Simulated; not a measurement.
NaTm: single-point calculation

System: NaTm (P-6m2, 2 atoms in the cell).
Method: DFT, PBE, PAW with the program's default frozen-core files, scalar-relativistic, no spin polarisation.

The structure derives from a Materials Project entry. It belongs to a series of runs on one base structure; here: no spin polarisation, PAW files. Figures and captions count atoms from 1; the log counts them from 0 in places.

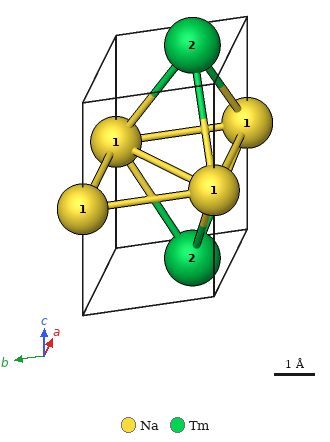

**Figure 1.** The input geometry (ball-and-stick view of the cell of the calculation, seen at an oblique angle; atoms are numbered from 1 in the order of the input).

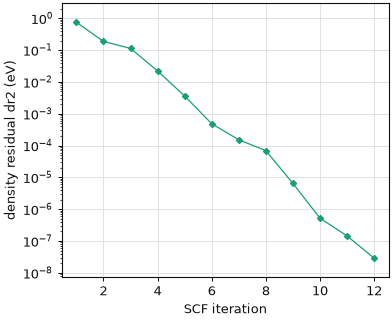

**Figure 2.** Convergence of the self-consistent field: density residual dr2 against the SCF iteration. The residual falls at every step.

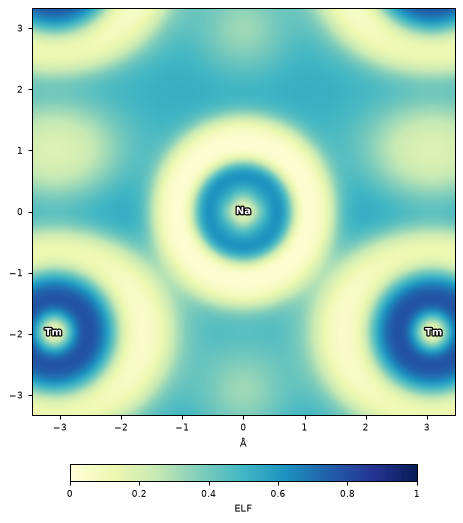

**Figure 3.** ELF on the (110) plane of the conventional cell. Na–Tm (3.69 Å): the ELF is about 0.25 at the midpoint; no localised pair between them. 5. The strong features right at Na and Tm lie inside the PAW spheres (semicore, d or f shells) and say nothing about bonding. In a PAW calculation such maps are meaningful between the atoms, not at the nuclei.

These pictures come from the run below.

The input:
```yaml
crystal:
  lattice:
    - [3.432721605, 0.0, 0.0]
    - [-1.7163608025, 2.972824114, 0.0]
    - [0.0, 0.0, 6.219598]
  atoms:
    - { symbol: Na, position: [0.0, 0.0, 0.5] }
    - { symbol: Tm, position: [0.6666666667, 0.3333333333, 0.0] }
kpoints:
  mp_grid: { grid: [13, 13, 6] }
scf:
  occupations: { method: fermi_dirac, width: 0.05 }
hamiltonian:
  xc: pbe
  pseudopotentials: { kind: paw }
output:
  forces: true
  stress: true
  eigenvalues: true
  write_density: true
  write_potential: true
  elf: true
  volumetric_format: npy
```

Launched with:
```bash
dft run input.yaml --threads 1 --pin off --max-ram 3072MiB --backend cpu --events-out ev --progress --plain --runs-dir out
```

What the program printed:
```
Engine: dft, x86_64-unknown-linux-gnu
Pseudopotentials: kind: paw
Pseudopotential: Na, paw, valence charge 9, recommended cutoff 420 eV (normal), Na.paw
Pseudopotential: Tm, paw, valence charge 23, recommended cutoff 420 eV (normal), Tm.paw
Functional definition: PBE
  parameter kappa = 0.804
  parameter beta = 0.06672455060314922
  exchange = pbe_x(kappa = kappa, mu = beta*pi^2/3)
  correlation = pbe_c(beta = beta)
Crystal: 2 atoms, lattice volume = 63.470 Å³
Basis set: ecut = 420 eV, 1245 PW (Γ), exchange–correlation on 48×48×90 points (8 copies of the dense FFT grid, shifted against one another)
Bands: 20, of which v1, the nominal top of the filled ones, is band 16 counted from 1 (15 counted from 0)
Symmetry: 12 space group operations
Space group: P-6m2 (ITA 187), of the structure as read, at distance tolerance 4.0e-5 Å
k-points: 84 of 1014 (time reversal used)
Non-local potential: Na, projectors of the file, l = 0: 3, l = 1: 2, l = 2: 1
Non-local potential: Tm, projectors of the file, l = 0: 3, l = 1: 2, l = 2: 2, l = 3: 3
PAW form: soft (Blöchl's): semilocal exchange-correlation on the pseudo side does not see the compensation charge
PAW one-centre angular grid: Na, 110 points (default); XC on 64 Gauss nodes
PAW one-centre angular grid: Tm, 590 points (default); XC on 64 Gauss nodes
Initial density: superposition of atomic densities (neutral atoms: chi_scale 0, normalization atom), corrected by the library's trained network
Initial wavefunctions: pseudopotential atomic-orbital guess
Functional: x = pbe(κ = 0.804, μ = 0.2195149727645171), c = pbe(β = 0.06672455060314922)
SCF iter   1: F=—  HF=-14397.375077 eV  |F-HF|=—  |Δ(HF+E_count)|=         —  Δρ=3.96e-2  dr2=7.50e-1  ethr=1.77e-3  ⟨swp⟩=5.7  Hψ=7480  notcnv=0
preconditioner: auto → Kerker (q_TF=auto, 2.434 Å⁻¹)  [metal: Δε(μ)=0.015 eV  Ē_g=12.086 eV  σ=0.050 eV  W_gap=0.07  n_scr=22 (ndim 8)  ℏωp=24.7 eV  f_vac=0.000  D(μ)=13.48/eV (n_scr^D=246)]
SCF iter   2: F=—  HF=-14397.352668 eV  |F-HF|=—  |Δ(HF+E_count)|=   2.24e-2  Δρ=1.84e-2  dr2=1.87e-1  ethr=1.77e-3  ⟨swp⟩=1.1  Hψ=2366  notcnv=0
SCF iter   3: F=—  HF=-14397.351049 eV  |F-HF|=—  |Δ(HF+E_count)|=   1.62e-3  Δρ=1.58e-2  dr2=1.13e-1  ethr=5.85e-4  ⟨swp⟩=1.0  Hψ=1698  notcnv=0
SCF iter   4: F=—  HF=-14397.345147 eV  |F-HF|=—  |Δ(HF+E_count)|=   5.90e-3  Δρ=6.39e-3  dr2=2.21e-2  ethr=3.54e-4  ⟨swp⟩=1.4  Hψ=1765  notcnv=0
SCF iter   5: F=—  HF=-14397.342693 eV  |F-HF|=—  |Δ(HF+E_count)|=   2.45e-3  Δρ=1.19e-3  dr2=3.60e-3  ethr=6.91e-5  ⟨swp⟩=1.6  Hψ=2205  notcnv=0
SCF iter   6: F=—  HF=-14397.342907 eV  |F-HF|=—  |Δ(HF+E_count)|=   2.14e-4  Δρ=8.80e-4  dr2=4.85e-4  ethr=1.13e-5  ⟨swp⟩=2.2  Hψ=2588  notcnv=0
SCF iter   7: F=—  HF=-14397.342710 eV  |F-HF|=—  |Δ(HF+E_count)|=   1.97e-4  Δρ=4.93e-4  dr2=1.52e-4  ethr=1.52e-6  ⟨swp⟩=2.3  Hψ=2724  notcnv=0
SCF iter   8: F=—  HF=-14397.342655 eV  |F-HF|=—  |Δ(HF+E_count)|=   5.45e-5  Δρ=3.23e-4  dr2=6.92e-5  ethr=4.75e-7  ⟨swp⟩=2.0  Hψ=2328  notcnv=0
SCF iter   9: F=—  HF=-14397.342667 eV  |F-HF|=—  |Δ(HF+E_count)|=   1.23e-5  Δρ=8.52e-5  dr2=6.49e-6  ethr=2.16e-7  ⟨swp⟩=1.9  Hψ=1883  notcnv=0
SCF iter  10: F=—  HF=-14397.342666 eV  |F-HF|=—  |Δ(HF+E_count)|=   1.40e-6  Δρ=3.52e-5  dr2=5.22e-7  ethr=2.03e-8  ⟨swp⟩=2.0  Hψ=3001  notcnv=0
SCF iter  11: F=—  HF=-14397.342666 eV  |F-HF|=—  |Δ(HF+E_count)|=   9.61e-8  Δρ=1.48e-5  dr2=1.45e-7  ethr=1.63e-9  ⟨swp⟩=1.7  Hψ=1869  notcnv=0
SCF iter  12: F=-14397.342666 eV  HF=-14397.342666 eV  |F-HF|=5.30e-8  |Δ(HF+E_count)|=   1.50e-8  Δρ=1.15e-5  dr2=2.90e-8  ethr=3.13e-10  ⟨swp⟩=10.9  Hψ=14335  notcnv=0
SCF 1 converged in 12 iterations: F = -14397.342666 eV  dr2 = 2.90e-8
  greatest PAW one-centre occupation: 0.999 electrons in one spin orbital (limit 2), on the Na atom at site 0 (counted from 0), in its partial waves of l = 0
SCF converged after 12 iterations
Free energy (F): -14397.342666 eV
Harris-Foulkes:  -14397.342666 eV  (|F-HF|=5.30e-8)
Internal energy: -14397.190995 eV  (E = F + TS)
E sigma→0 (E₀):  -14397.266830 eV
Entropy (-TS):   -0.151671 eV (-75.836 meV/atom)
Fermi energy:    7.037752 eV
--- Per-component energies (eV) ---
  E_band       = -271.232854
  E_kinetic    = 471.820863
  E_local      = -8396.310231  (includes V_loc(G=0)·N_el)
  E_nonlocal   = 1623.851119
  E_hartree    = 3491.666545
  E_xc         = -203.468469
  E_vxc        = -243.401694  (∫ρ·V_xc dr)
  E_paw        = -7838.691895  (= ΣΔE_a)
  E_vpaw       = -710.536639  (= ΣTr[D̂ρ^β])
  E_aug_tail   = -0.000054  (compensation charges beyond the density's cutoff)
  E_ewald      = -3546.058872
  E_smearing   = -0.151671  (= −TS)
  E_closure    = 0.000000  (closes the sum)
  Σ components = -14397.342666   (vs F -14397.342666, Δ=0.00e0)
--- Forces (eV/Å), atoms counted from 1 ---
  atom   1  Na     0.00000000    -0.00000000     0.00000000
  atom   2  Tm     0.00000000    -0.00000000     0.00000000
  max |Σ_I F_I| component: 1.45e-17 eV/Å
--- Stress (GPa, compression-positive) ---
        3.472183      -0.000000      -0.000000
       -0.000000       3.472183       0.000000
       -0.000000       0.000000       1.203084
  P = ⅓ Tr σ = 2.7158 GPa (27.158 kbar)
--- Band table (eV; the first three rows and the last of 84) ---
  k-point 0: bands = ["-45.3943", "-42.7521", "-17.3222", "-17.2944", "-17.2944", "-16.2150", "-15.8972", "-15.8972", "2.5483", "5.9983", "6.7395", "6.7541", "6.8834", "6.8834", "6.9432", "6.9432", "7.0055", "7.2912", "10.3577", "10.3577"]
  k-point 1: bands = ["-45.3943", "-42.7521", "-17.3211", "-17.2944", "-17.2944", "-16.2165", "-15.8972", "-15.8972", "2.6518", "5.5514", "6.7395", "6.8058", "6.8834", "6.8834", "6.9433", "6.9433", "7.0055", "7.5853", "10.3582", "10.3582"]
  k-point 2: bands = ["-45.3943", "-42.7521", "-17.3190", "-17.2943", "-17.2943", "-16.2193", "-15.8972", "-15.8972", "2.9169", "4.8710", "6.7396", "6.8249", "6.8834", "6.8834", "6.9435", "6.9435", "7.0055", "7.9838", "10.3592", "10.3592"]
  k-point 83: bands = ["-45.3897", "-42.7093", "-17.3451", "-17.3349", "-17.3078", "-16.3583", "-16.2689", "-16.1158", "6.7924", "6.8225", "6.8316", "6.8589", "6.8701", "6.9197", "6.9543", "7.7584", "7.9648", "8.0456", "8.5686", "9.6035"]
```

File rho_z.tsv:
```
# z_ang	rho[e/angstrom^3]
# format = dft-planar-average/11
# lattice	3.432721605	0.000000000	0.000000000
# lattice	-1.716360802	2.972824114	0.000000000
# lattice	0.000000000	0.000000000	6.219598000
# sites	2
# site	11	-0.000000000	0.000000000	3.109799000
# site	69	1.716360802	0.990941371	0.000000000
0.000000	2.725828e0
0.138213	2.385067e0
0.276427	1.663187e0
0.414640	1.023841e0
0.552853	6.133932e-1
0.691066	3.707187e-1
0.829280	2.264332e-1
0.967493	1.437110e-1
1.105706	9.980641e-2
1.243920	7.698861e-2
1.382133	6.450568e-2
1.520346	5.714480e-2
1.658559	5.253530e-2
1.796773	4.935302e-2
1.934986	4.781470e-2
2.073199	4.832775e-2
2.211413	5.415194e-2
2.349626	7.070199e-2
2.487839	1.221589e-1
2.626052	2.729884e-1
2.764266	5.553114e-1
2.902479	8.823407e-1
3.040692	1.100506e0
3.178906	1.100506e0
3.317119	8.823407e-1
3.455332	5.553114e-1
3.593546	2.729884e-1
3.731759	1.221589e-1
3.869972	7.070199e-2
4.008185	5.415194e-2
4.146399	4.832775e-2
4.284612	4.781470e-2
4.422825	4.935302e-2
4.561039	5.253530e-2
4.699252	5.714480e-2
4.837465	6.450568e-2
4.975678	7.698861e-2
5.113892	9.980641e-2
5.252105	1.437110e-1
5.390318	2.264332e-1
5.528532	3.707187e-1
5.666745	6.133932e-1
5.804958	1.023841e0
5.943171	1.663187e0
6.081385	2.385067e0
```

File v_z.tsv:
```
# z_ang	v_es[eV]	v_tot[eV]
# format = dft-planar-average/11
# xc	pbe
# density_cutoff_ev	1680
# datasets	Na=:simpson_from_first_knot:soft	Tm=:simpson_from_first_knot:soft
# lattice	3.432721605	0.000000000	0.000000000
# lattice	-1.716360802	2.972824114	0.000000000
# lattice	0.000000000	0.000000000	6.219598000
# sites	2
# site	11	-0.000000000	0.000000000	3.109799000
# site	69	1.716360802	0.990941371	0.000000000
0.000000	-1.008326e1	-2.248844e1
0.138213	-9.542545e0	-2.182708e1
0.276427	-7.997019e0	-1.993038e1
0.414640	-5.658911e0	-1.699852e1
0.552853	-2.839558e0	-1.339697e1
0.691066	1.098490e-1	-9.549868e0
0.829280	2.826892e0	-5.935659e0
0.967493	4.988289e0	-2.969650e0
1.105706	6.447654e0	-8.775866e-1
1.243920	7.374791e0	4.869952e-1
1.382133	8.019365e0	1.413813e0
1.520346	8.446649e0	1.957704e0
1.658559	8.674921e0	2.268936e0
1.796773	8.721520e0	2.389332e0
1.934986	8.596853e0	2.423846e0
2.073199	8.306498e0	2.273266e0
2.211413	7.847531e0	1.714775e0
2.349626	7.180513e0	7.881504e-1
2.487839	6.132254e0	-7.091164e-1
2.626052	4.514236e0	-2.872445e0
2.764266	2.508047e0	-5.355862e0
2.902479	6.721682e-1	-7.530852e0
3.040692	-4.138638e-1	-8.790547e0
3.178906	-4.138638e-1	-8.790547e0
3.317119	6.721682e-1	-7.530852e0
3.455332	2.508047e0	-5.355862e0
3.593546	4.514236e0	-2.872445e0
3.731759	6.132254e0	-7.091164e-1
3.869972	7.180513e0	7.881504e-1
4.008185	7.847531e0	1.714775e0
4.146399	8.306498e0	2.273266e0
4.284612	8.596853e0	2.423846e0
4.422825	8.721520e0	2.389332e0
4.561039	8.674921e0	2.268936e0
4.699252	8.446649e0	1.957704e0
4.837465	8.019365e0	1.413813e0
4.975678	7.374791e0	4.869952e-1
5.113892	6.447654e0	-8.775866e-1
5.252105	4.988289e0	-2.969650e0
5.390318	2.826892e0	-5.935659e0
5.528532	1.098490e-1	-9.549868e0
5.666745	-2.839558e0	-1.339697e1
5.804958	-5.658911e0	-1.699852e1
5.943171	-7.997019e0	-1.993038e1
6.081385	-9.542545e0	-2.182708e1
```

Key numbers:

- outcome: converged
- space group (tolerance 0.01 Å): P-6m2 (187)
- electrons treated: 32
- free energy: −14397.3427 eV
- Fermi energy: 7.038 eV
- pressure: 2.72 GPa
- largest force (length of the vector): under 0.001 eV/Å
- hardware: 1 thread of AMD EPYC (Zen 5), 16 GiB of memory available, shared host
- wall time: 3.9 s
- peak memory: 0.47 GiB

Notes:

The f shell of Tm is treated without spin polarisation, U or localised f states, so volume, moduli and energies can differ much from those of the real material.
